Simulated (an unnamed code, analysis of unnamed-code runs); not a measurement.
# Re_Se (site 2) in monolayer ReSe2: energy, spin and levels, part 2 of 2

We look for the structure, spin, formation energy and gap states of neutral Re_Se (site 2) in monolayer ReSe2. Model: a cell of 48 host atoms with 1 Se taken out and 1 Re put in.

unnamed code; plane-wave PAW DFT, PBE; supercells relaxed in a periodic cell with vacuum, the primitive cell and the final single points with the Coulomb interaction cut along the normal.

So far, gap on the k-mesh (eV): step 4 (band edges against the vacuum level) 1.25.

## Step 6: Energies and states on the vacuum scale

Level of this step: plane-wave PAW DFT, PBE, Coulomb cut-off along the normal; single point of a defect in a monolayer on the structure relaxed with PBE; PAW set soft_1 (unnamed code).

Single points with the cut-off give energies without the images along the normal, and levels against the vacuum; the images in the plane remain.

The cell differs from the one that the last finished run ended in (c 18.000 → 34.000 Å).

File q0_M3.point.pbe/input.yaml:

```yaml
crystal:
  lattice:
    - [13.67514775, -0.05057213, 0.0]
    - [-6.54739877, 11.58370614, 0.0]
    - [0.0, 0.0, 34.0]
  atoms:
    - { symbol: Re, position: [0.00656069, 0.00198245, 0.50152819] }
    - { symbol: Re, position: [0.29860305, 0.30658596, 0.49452676] }
    - { symbol: Re, position: [0.49053195, 0.27917825, 0.49984994] }
[... 3 atom lines left out ...]
    - { symbol: Re, position: [0.41769088, 0.35161617, 0.55712939] }
[... 4 atom lines left out ...]
    - { symbol: Se, position: [0.21065768, 0.11930491, 0.53633331] }
[... 8 atom lines left out ...]
    - { symbol: Se, position: [0.45180584, 0.60201474, 0.54918524] }
[... 15 atom lines left out ...]
    - { symbol: Re, position: [0.50409099, 0.49825072, 0.49807553] }
[... 10 atom lines left out ...]
    - { symbol: Se, position: [0.69709948, 0.60591268, 0.5366158] }
  periodic: [true, true, false]
basis:
  ecutwfc: 420
  xc_grid: 2
hamiltonian:
  xc: pbe
  pseudopotentials: { kind: paw, paw: { folder: soft_1 } }
kpoints:
  mp_grid: { grid: [2, 2, 1] }
magnetization:
  spin_polarized: true
  initial_magnetization: 3
  spin_locking: { lock_magnetization: hard }
scf:
  occupations: { method: fermi_dirac, width: 0.01 }
  max_iter: 60
output:
  forces: true
  eigenvalues: true
  eigenstates: { localisation: true }
  populations: true
  band_densities: [{ bands: [v1, v1] }, { bands: [c1, c1] }]
  write_density: true
  write_potential: true
  volumetric_format: npy
checkpoint:
  write: "../q0_M3.point.pbe.run"
  compress: false
  write_wavefunctions: false
  write_every: 100000
```

The run is started by

```
> dft run input.yaml --threads 32 --pin off --max-ram 84787MiB --backend cuda --events-out ev --progress --plain --runs-dir out --max-vram 78GiB
```

Log:

```text
[...]
Crystal: 48 atoms, lattice volume = 5374.644 Å³
Basis set: ecut = 420 eV, 105017 PW (Γ), exchange–correlation on 192×180×480 points (8 copies of the dense FFT grid, shifted against one another)
Bands: 453, of which v1, the nominal top of the filled ones, is band 376 counted from 1 (375 counted from 0)
[...]
k-points: 4
[...]
SCF iter   2: F=—  HF=-354328.394994 eV  |F-HF|=—  |Δ(HF+E_count)|=   1.15e-1  Δρ=6.37e-3 (↑6.37e-3 ↓6.28e-3)  dr2=5.76e0  dr2_m=6.08e-1  M=3.000 μB ∫|m|=3.147 μB  β_m=0.44  ethr=3.10e-3  ⟨swp⟩=3.4  H [...]
[...]
SCF iter  14: F=—  HF=-354333.088478 eV  |F-HF|=—  |Δ(HF+E_count)|=   8.17e-8  Δρ=7.20e-7 (↑7.20e-7 ↓6.90e-7)  dr2=7.39e-8  dr2_m=1.73e-8  M=3.000 μB ∫|m|=3.524 μB  β_m=0.54  ethr=7.80e-11  ⟨swp⟩=3.0  [...]
SCF iter  15: F=-354333.088478 eV  HF=-354333.088478 eV  |F-HF|=3.73e-9  |Δ(HF+E_count)|=   1.13e-7  Δρ=3.25e-7 (↑3.25e-7 ↓2.63e-7)  dr2=2.84e-8  dr2_m=1.94e-9  M=3.000 μB ∫|m|=3.524 μB  ethr=9.84e-12 [...]
SCF 1 converged in 15 iterations: F = -354333.088478 eV  dr2 = 2.84e-8
[...]
SCF converged after 15 iterations
[...]
--- Löwdin populations: 48 sites ---
[...]
spilling = 0.004543 (of n_electrons = 751.000000)
--- Band densities, each state counted as filled ---
[...]
```

Wall time 30 s (1 × NVIDIA GB200 with 32 threads of Arm Neoverse V2, shared host); peak memory 10 GiB; 5.4 min of CPU time.

With the cut-off the largest force on the relaxed structure is 0.019 eV/Å, so the structure stays at rest.

From eigenstates.tsv, first k-point; energies on the run's zero. The participation number counts the atoms that a state is spread over, of 48; bands count from 0.

| spin | band | energy (eV) | occupation | participation | largest share on | share |
| --- | --- | --- | --- | --- | --- | --- |
| down | 368 | -5.402 | 1.00 | 30.5 | Re13 | 0.06 |
| down | 369 | -5.386 | 1.00 | 28.5 | Re27 | 0.07 |
| down | 370 | -5.274 | 1.00 | 32.2 | Re40 | 0.06 |
| down | 371 | -5.162 | 1.00 | 25.8 | Re16 | 0.09 |
| down | 372 | -5.130 | 1.00 | 22.3 | Re7 | 0.10 |
| down | 373 | -5.005 | 1.00 | 27.0 | Re16 | 0.07 |
| down | 374 | -3.965 | 0.00 | 10.5 | Re7 | 0.27 |
| down | 375 | -3.829 | 0.00 | 26.9 | Re7 | 0.09 |
| down | 376 | -3.716 | 0.00 | 22.2 | Re7 | 0.13 |
| down | 377 | -3.665 | 0.00 | 13.8 | Re7 | 0.21 |
| down | 378 | -3.576 | 0.00 | 25.5 | Re7 | 0.10 |
| up | 371 | -5.236 | 1.00 | 24.6 | Re40 | 0.09 |
| up | 372 | -5.183 | 1.00 | 24.4 | Re39 | 0.08 |
| up | 373 | -5.130 | 1.00 | 23.7 | Re7 | 0.11 |
| up | 374 | -4.918 | 1.00 | 4.1 | Re7 | 0.46 |
| up | 375 | -4.865 | 1.00 | 4.7 | Re7 | 0.44 |
| up | 376 | -4.687 | 1.00 | 6.3 | Re7 | 0.36 |
| up | 377 | -3.921 | 0.00 | 17.9 | Re7 | 0.14 |
| up | 378 | -3.794 | 0.00 | 19.5 | Re7 | 0.12 |
| up | 379 | -3.706 | 0.00 | 28.1 | Re37 | 0.07 |
| up | 380 | -3.679 | 0.00 | 11.1 | Re7 | 0.26 |
| up | 381 | -3.588 | 0.00 | 24.9 | Re28 | 0.09 |

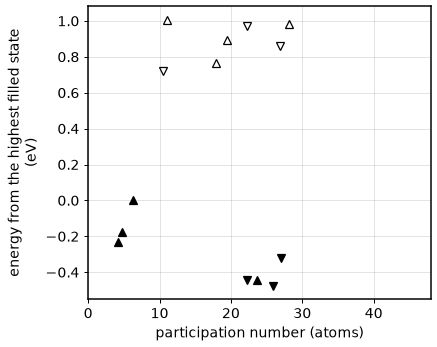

States next to the filling edge at the first k-point: energy against spread. Filled marks are occupied, open marks empty; triangles up and down are the spins.

Under PBE at the first k-point of a 2×2×1 Γ-centred mesh, the highest filled state is spin up, spread over 6 of 48 atoms, and the lowest empty one, 0.72 eV above it, is spin down, spread over 11 of 48 atoms.

The largest moments in the atoms' spheres: Re7 1.79, Re2 0.04, Re1 0.04, Re15 0.03, Re25 0.02, Re26 0.02 μB.

Formation energy from total energies, with Se (trigonal (grey) selenium) and Re (hcp) as references:

| total moment (μB) | formation energy (eV) |
| --- | --- |
| 1 | 6.28 |
| 3 | 5.92 |

At the limits that the elements set: 5.33 eV (Re-rich) and 7.12 eV (Se-rich); other compounds of these elements are not counted.

Levels in the gap that spread over about a quarter of the atoms at most (wider ones, and those within about 0.1 eV of an edge, are left out):

| spin | occupation | above the perfect sheet's valence top (eV) | atoms it spreads over |
| --- | --- | --- | --- |
| up | 1.00 | 0.20 | 4.1 |
| up | 1.00 | 0.25 | 4.7 |
| up | 1.00 | 0.43 | 6.3 |

## Step 7: Outcome

- valence top of the perfect sheet below vacuum: 5.12 eV
- gap of the perfect sheet (PBE), on this mesh alone: 1.25 eV
- largest displacement, common shift taken out: 0.17 Å
- atoms nearest to the centre: Re 0.15, Re 2.51, Re 2.53, Re 2.61, Se 3.10, Se 3.19 Å
- formation energy, elements as references (PBE): 5.92 eV
- moment of the lowest state among those obtained: 3 μB
- levels over 0.1 eV inside the gap, on about a quarter of the atoms or fewer: 3
- further levels over 0.1 eV inside the gap, spread wider: 1

Under PBE the neutral defect costs 5.92 eV against the perfect sheet and the elements' reference phases, lowest with the moment held at 3 μB; the state with 1 μB lies 0.36 eV higher. 3 localised Kohn–Sham levels lie inside the gap, counting those on about a quarter of the atoms or fewer and clear of the band edges; the highest filled one is 0.43 eV above the valence top. 1 more level lies inside the gap, spread over more atoms. What this leaves open: the images lie 13.3 Å apart in the plane; semilocal functionals make the gap too small and spread bound carriers; Kohn–Sham levels are not transition levels, and excitons, strong in sheets, are left out; spin–orbit coupling, which matters for the heavy atoms here, is left out; a free-standing sheet, no substrate.

[Logs are printed without paths, hosts, clocks, repeated set-up lines and the standing remarks that a program may print on its own settings, such as how far it seeks lower states.]

[Hosts, paths, dates, database ids (printed as entryN), source tags and the programs' standing remarks are cut or masked in the printed files.]

[Maps of the electrostatic potential energy from the unnamed code leave out the sawtooth potential of an applied field or a dipole correction, so their vacuum need not be flat.]
